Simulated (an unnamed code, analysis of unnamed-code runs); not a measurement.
**Br_S under the (101) surface of LaS2: energy against depth**

Question: does neutral Br_S prefer the (101) surface of LaS2 or the inside, and by how much? The same defect is put at one site in each of several layers from the top towards the middle of one slab. Model: a cell of 48 host atoms with 1 S taken out and 1 Br put in.

Program: the unnamed code. Level of theory: plane-wave PAW DFT, PBE and LDA; a slab with vacuum, neutral defects. Results are calculated unless marked as measured.

## Step 1: The structure

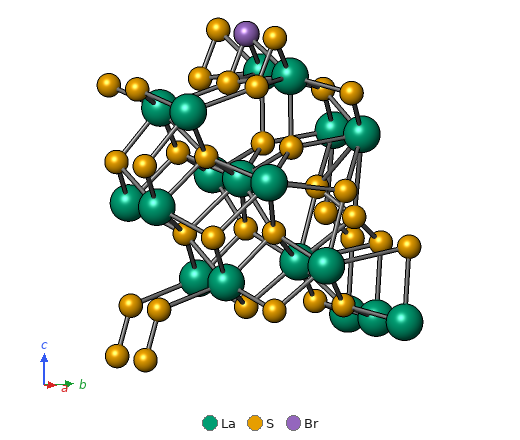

The starting structure, seen from the side, with the c axis up (lanthanum teal, sulfur orange, bromine purple). Some periodic images of atoms are drawn too.

The cell holds 48 atoms: 16 La, 31 S and 1 Br. Cell: a = 8.288 Å, b = 11.624 Å, c = 24.000 Å, α = 90.0°, β = 90.0°, γ = 90.0°. It derives from LaS2 (space group P2_1/c), repeated 2×1×1. Vacuum lies along c. Nearest the centre at fractional (0.389, 0.958, 0.772): Br40 at 0.00 Å, S13 at 2.10 Å, La7 at 2.90 Å, La31 at 2.92 Å, S20 at 3.94 Å, S16 at 4.14 Å, S37 at 4.62 Å, La6 at 4.64 Å.

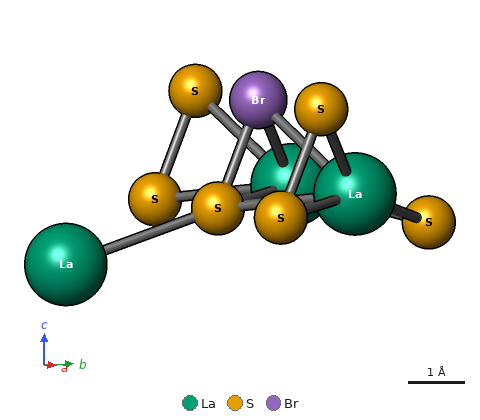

The atoms within 5 Å of the centre.

As a file:

```xyz
48
Lattice="8.2877 0.0000 0.0000 0.0000 11.6236 0.0000 0.0000 0.0000 24.0000" Properties=species:S:1:pos:R:3
La    1.0139    9.7218    8.5921
La    1.0404    3.7774   14.5052
La    3.2169   10.8930   12.6875
La    3.2265    4.9416    7.0011
La    3.0622    1.7138    9.3018
La    3.0790    7.5464   15.5695
La    1.1669    0.7337   16.8838
La    1.0172    6.8192   11.6630
S     1.2262    0.7678   14.0076
S     1.1660    6.8724    7.5284
S     5.2923    6.3064    5.5047
S     2.9764    2.5341   12.3089
S     3.2583   10.3629   16.5613
S     3.1923    5.1441   10.0399
S     0.1640    3.7071   11.1371
S    -0.9197   11.1335   18.5171
S     1.0321    0.0998   10.5792
S     1.0136    5.9967   16.4196
S     3.0918    8.5834   10.4898
S     3.1733    2.7374   16.2583
S     3.0906   11.1561    7.5149
S     3.0631    5.7295   13.4103
S     1.0801    2.9982    7.6254
S     1.0477    8.8864   13.6714
La    5.1574    9.7218    8.5915
La    5.1843    3.7783   14.5059
La    7.3607   10.8942   12.6880
La    7.3704    4.9421    7.0022
La    7.2061    1.7129    9.3011
La    7.2232    7.5467   15.5694
La    5.3105    0.7343   16.8837
La    5.1609    6.8193   11.6629
S     5.3689    0.7681   14.0079
S     5.3086    6.8716    7.5303
S     9.4357    6.3051    5.5034
S     7.1187    2.5334   12.3089
S     7.4019   10.3634   16.5615
S     7.3368    5.1438   10.0403
S     4.3085    3.7083   11.1368
Br    3.2241   11.1326   18.5170
S     5.1756    0.0997   10.5789
S     5.1575    5.9972   16.4202
S     7.2357    8.5832   10.4893
S     7.3177    2.7372   16.2581
S     7.2346   11.1555    7.5145
S     7.2069    5.7296   13.4105
S     5.2241    2.9981    7.6252
S     5.1920    8.8865   13.6713
```

The cell's shortest repeat is 8.3 Å.

## Step 2: The clean slab

The slab is cut stoichiometric, symmetric and without a dipole, at the in-plane lattice of the database's bulk structure, and all its atoms relax. Miller indices refer to pymatgen's conventional standard cell, whose axes can be ordered otherwise than in the space-group symbol.

Contents of slab/input.yaml:

```yaml
crystal:
  lattice:
    - [4.143841, 0.0, 0.0]
    - [0.0, 11.623603, 0.0]
    - [0.0, 0.0, 24.0]
  atoms:
    - { symbol: La, position: [0.2899808, 0.8224546, 0.3566376] }
    - { symbol: La, position: [0.2899808, 0.3220844, 0.5985296] }
    - { symbol: La, position: [0.7899808, 0.9255095, 0.5224164] }
    - { symbol: La, position: [0.7899808, 0.4258797, 0.2805245] }
    - { symbol: La, position: [0.7100192, 0.1756946, 0.4014704] }
    - { symbol: La, position: [0.7100192, 0.6753244, 0.6433624] }
    - { symbol: La, position: [0.2100192, 0.0718993, 0.7194755] }
    - { symbol: La, position: [0.2100192, 0.5722695, 0.4775836] }
    - { symbol: S, position: [0.3500748, 0.0495411, 0.5951234] }
    - { symbol: S, position: [0.3500748, 0.5499113, 0.3532314] }
    - { symbol: S, position: [0.8500748, 0.698423, 0.2839307] }
    - { symbol: S, position: [0.8500748, 0.1980528, 0.5258226] }
    - { symbol: S, position: [0.6499252, 0.9478677, 0.6467686] }
    - { symbol: S, position: [0.6499252, 0.4482379, 0.4048766] }
    - { symbol: S, position: [0.1499252, 0.2997262, 0.4741774] }
    - { symbol: S, position: [0.1499252, 0.799356, 0.7160693] }
    - { symbol: S, position: [0.2636859, 0.0033941, 0.4420864] }
    - { symbol: S, position: [0.2636859, 0.5030239, 0.6839783] }
    - { symbol: S, position: [0.7636859, 0.74457, 0.4369677] }
    - { symbol: S, position: [0.7636859, 0.2441998, 0.6788596] }
    - { symbol: S, position: [0.7363141, 0.9947551, 0.3160217] }
    - { symbol: S, position: [0.7363141, 0.4943849, 0.5579136] }
    - { symbol: S, position: [0.2363141, 0.2535791, 0.3211404] }
    - { symbol: S, position: [0.2363141, 0.753209, 0.5630323] }
basis:
  ecutwfc: 420
  xc_grid: 2
hamiltonian:
  xc: pbe
  pseudopotentials: { kind: paw, paw: { folder: soft_1 } }
kpoints:
  mp_grid: { grid: [4, 2, 1] }
scf:
  occupations: { method: fermi_dirac, width: 0.01 }
  max_iter: 100
relax:
  f_tol: 0.01
  max_steps: 100
  random_displacement: { amplitude: 0.03, seed: 1705 }
output:
  forces: true
  eigenvalues: true
```

The run is started by

```bash
$ dft run input.yaml --threads 32 --pin off --max-ram 84787MiB --backend cuda --events-out ev --progress --plain --runs-dir out --max-vram 78GiB
```

Numbers of over 12 decimals in the logs are rounded to 6 here.

What it wrote:

```text
[... repeated set-up lines and file paths are left out, and long positions are rounded to six places ...]
[...]
Engine: dft, aarch64-unknown-linux-gnu
[...]
Pseudopotential: La, paw, valence charge 11, recommended cutoff 420 eV (normal), soft_1/La.paw
Pseudopotential: S, paw, valence charge 6, recommended cutoff 420 eV (normal), soft_1/S.paw
Functional definition: PBE
[...]
Crystal: 24 atoms, lattice volume = 1155.993 Å³
Basis set: ecut = 420 eV, 22535 PW (Γ), exchange–correlation on 60×160×324 points (8 copies of the dense FFT grid, shifted against one another)
Bands: 116, of which v1, the nominal top of the filled ones, is band 92 counted from 1 (91 counted from 0)
[...]
k-points: 6 of 8 (time reversal used)
[...]
relax step   1: F+E_penalty+E_count = -64471.53454464 eV  Δ(F+E_penalty+E_count) = +0.000e0 eV  max|allowed force component| = 2.347e0 eV/Å  Δτ_max = 0.0000 Å  (22 SCF iters, dr2 threshold 2.50e-6 eV, [...]
[...]
relax step   8: F+E_penalty+E_count = -64475.00663442 eV  Δ(F+E_penalty+E_count) = -3.697e-1 eV  max|allowed force component| = 4.345e-1 eV/Å  Δτ_max = 0.1941 Å  (8 SCF iters, dr2 threshold 1.00e-4 eV [...]
[...]
relax step  28: F+E_penalty+E_count = -64476.81167611 eV  Δ(F+E_penalty+E_count) = +2.708e-3 eV  max|allowed force component| = 1.322e-1 eV/Å  Δτ_max = 0.1074 Å  (6 SCF iters, dr2 threshold 8.00e-6 eV [...]
[...]
SCF 31 converged in 6 iterations: F = -64476.823251 eV  dr2 = 2.97e-8
[...]
--- Relaxed structure (32 steps of the walk, 31 accepted, 0 SCFs on fresh bases) ---
[...]
```

Elapsed: 25 s, on 1 × NVIDIA GB200 with 32 threads of Arm Neoverse V2, shared host; peak memory 1.2 GiB.

Relaxation path (22 of 32):

```csv
step,energy less that of the first step (eV),largest force component (eV/Å)
1,0.0000,2.3472
2,-1.6189,0.8785
4,-2.7528,0.3086
5,-2.8462,0.1895
7,-3.1024,0.3675
8,-3.4721,0.4345
10,-3.8112,0.7962
11,-4.0458,0.2250
13,-4.1546,0.2532
14,-4.2022,0.2071
16,-4.3558,0.4327
17,-4.5016,0.6739
19,-4.8834,0.3714
20,-4.9399,0.3117
22,-5.0557,0.3013
23,-5.1231,0.5389
25,-5.2534,0.2893
26,-5.2685,0.2831
28,-5.2771,0.1322
29,-5.2875,0.0927
31,-5.2887,0.0147
32,-5.2888,0.0076
```

Relaxation step 28 was tried and not accepted.

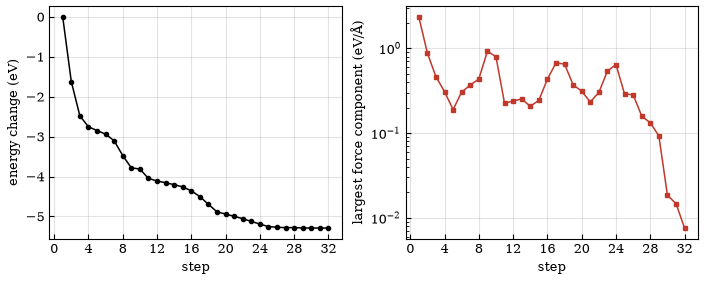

Energy and largest force along the relaxation.

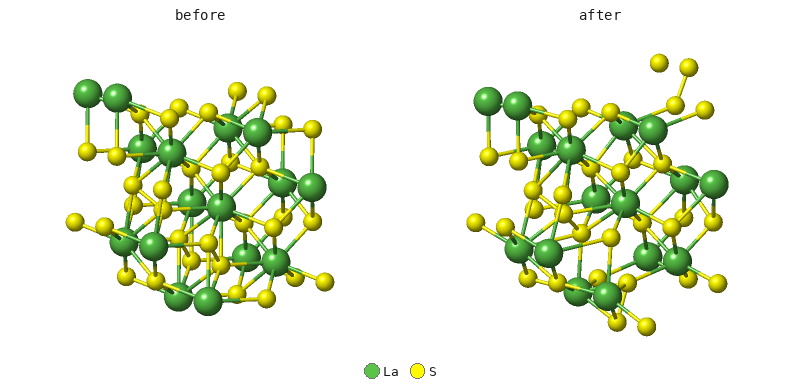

The structure before and after the relaxation, drawn at the same scale. Bonds to atoms that aren't drawn are left out.

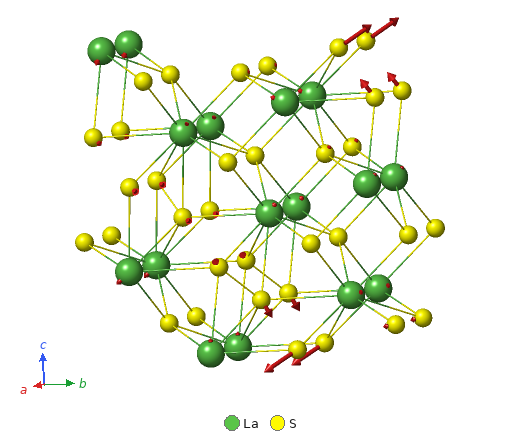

Displacements in the relaxation from the typed sites, scaled, the mean shift taken out; the longest in the cell stands for 2.85 Å. 2×1×1 cells are drawn. Some periodic images of atoms are drawn too.

The atoms that moved most (Å, from the sites as typed, ahead of the random displacement, the mean shift of all atoms taken out):

```csv
atom,dx,dy,dz,length
S11,1.768,-1.813,-1.303,2.848
S16,-1.542,1.841,1.342,2.751
S13,0.564,-0.654,1.049,1.359
S10,-0.287,0.481,-0.941,1.096
S12,-0.548,0.232,-0.302,0.668
S14,0.498,-0.064,0.332,0.602
S15,-0.459,0.224,-0.235,0.562
La7,0.295,-0.101,-0.373,0.487
```

Final coordinates:

```
La S
1.0
     4.14384    0.00000    0.00000
     0.00000   11.62360    0.00000
     0.00000    0.00000   24.00000
La S
8 16
Direct
  0.24451 0.83636 0.35798
  0.25100 0.32505 0.60436
  0.77620 0.93728 0.52865
  0.77868 0.42517 0.29171
  0.73880 0.14739 0.38754
  0.74320 0.64928 0.64871
  0.28172 0.06316 0.70353
  0.24554 0.58671 0.48594
  0.29569 0.06596 0.58372
  0.28133 0.59129 0.31362
  0.27714 0.54242 0.22926
  0.71819 0.21799 0.51285
  0.78651 0.89156 0.69011
  0.77067 0.44271 0.41832
  0.03959 0.31896 0.46401
  0.77817 0.95767 0.77162
  0.24880 0.00853 0.44081
  0.24468 0.51598 0.68418
  0.74608 0.73850 0.43713
  0.76592 0.23544 0.67742
  0.74566 0.95972 0.31312
  0.73910 0.49290 0.55879
  0.26062 0.25794 0.31770
  0.25284 0.76448 0.56971
```

With the common shift taken out, atoms move by up to 2.85 Å from the bulk-cut sites, and by up to 1.34 Å along the normal.

On a dense mesh the slab's energy differs by under 1 meV an atom, so the sampling is kept; the layers are compared at one sampling, where most of this error should cancel, which was not tested.

## Step 3: Does the supercell reconstruct?

The clean supercell is relaxed from displaced atoms, since a reconstruction that only the larger cell allows would otherwise be counted to the defect.

Contents of pristine.relax/input.yaml:

```yaml
crystal:
  lattice:
    - [8.287682, 0.0, 0.0]
    - [0.0, 11.623603, 0.0]
    - [0.0, 0.0, 24.0]
  atoms:
    - { symbol: La, position: [0.12225512, 0.8363568, 0.35797919] }
    - { symbol: La, position: [0.12550114, 0.32504701, 0.60435812] }
    - { symbol: La, position: [0.38809904, 0.93728199, 0.5286451] }
    - { symbol: La, position: [0.3893401, 0.42517447, 0.29171214] }
[... 38 atom lines left out ...]
    - { symbol: S, position: [0.87304073, 0.7384994, 0.43712982] }
    - { symbol: S, position: [0.88295828, 0.23544078, 0.67741516] }
    - { symbol: S, position: [0.8728316, 0.95972384, 0.31312021] }
    - { symbol: S, position: [0.86954986, 0.49290265, 0.55879465] }
    - { symbol: S, position: [0.63030998, 0.25794122, 0.31770037] }
    - { symbol: S, position: [0.6264209, 0.76447841, 0.56970631] }
basis:
  ecutwfc: 420
  xc_grid: 2
hamiltonian:
  xc: pbe
  pseudopotentials: { kind: paw, paw: { folder: soft_1 } }
kpoints:
  mp_grid: { grid: [2, 2, 1] }
scf:
  occupations: { method: fermi_dirac, width: 0.01 }
  max_iter: 80
output:
  forces: true
relax:
  f_tol: 0.015
  max_steps: 80
  random_displacement: { amplitude: 0.05, seed: 1714 }
```

What it wrote:

```text
[...]
Crystal: 48 atoms, lattice volume = 2311.985 Å³
Basis set: ecut = 420 eV, 45181 PW (Γ), exchange–correlation on 120×160×324 points (8 copies of the dense FFT grid, shifted against one another)
Bands: 232, of which v1, the nominal top of the filled ones, is band 184 counted from 1 (183 counted from 0)
[...]
k-points: 4
[...]
SCF iter   2: F=—  HF=-128953.142904 eV  |F-HF|=—  |Δ(HF+E_count)|=   2.99e-1  Δρ=2.50e-3  dr2=1.33e-1  ethr=3.96e-4  ⟨swp⟩=6.0  Hψ=1180  notcnv=0  defer=171
[...]
SCF iter   7: F=-128953.131265 eV  HF=-128953.131267 eV  |F-HF|=1.64e-6  |Δ(HF+E_count)|=   1.74e-5  Δρ=1.34e-5  dr2=9.02e-6  ethr=5.99e-9  ⟨swp⟩=5.8  Hψ=3488  notcnv=0
[...]
SCF 3 converged in 10 iterations: F = -128953.619645 eV  dr2 = 1.62e-8
[...]
SCF 7 converged in 6 iterations: F = -128953.646696 eV  dr2 = 3.40e-8
relax step   7: F+E_penalty+E_count = -128953.64669620 eV  Δ(F+E_penalty+E_count) = -1.481e-4 eV  max|allowed force component| = 6.375e-3 eV/Å  Δτ_max = 0.0041 Å  (6 SCF iters, accepted)
SCF converged after 6 iterations
[...]
--- Relaxed structure (7 steps of the walk, 6 accepted, 0 SCFs on fresh bases) ---
[...]
```

Run time: 6 s. Hardware: 1 × NVIDIA GB200 with 32 threads; peak memory 1.4 GiB; 26 s of CPU time.

Atoms end at most 0.00 Å from the small cell's positions, so the small cell's structure is at least a local minimum.

(Part 1 of 2 ends here.)

[Logs are printed without paths, hosts, clocks, repeated set-up lines and the standing remarks that a program may print on its own settings, such as how far it seeks lower states.]

[Hosts, paths, dates, database ids (printed as entryN), source tags and the programs' standing remarks are cut or masked in the printed files.]

[Maps of the electrostatic potential energy from the unnamed code leave out the sawtooth potential of an applied field or a dipole correction, so their vacuum need not be flat.]
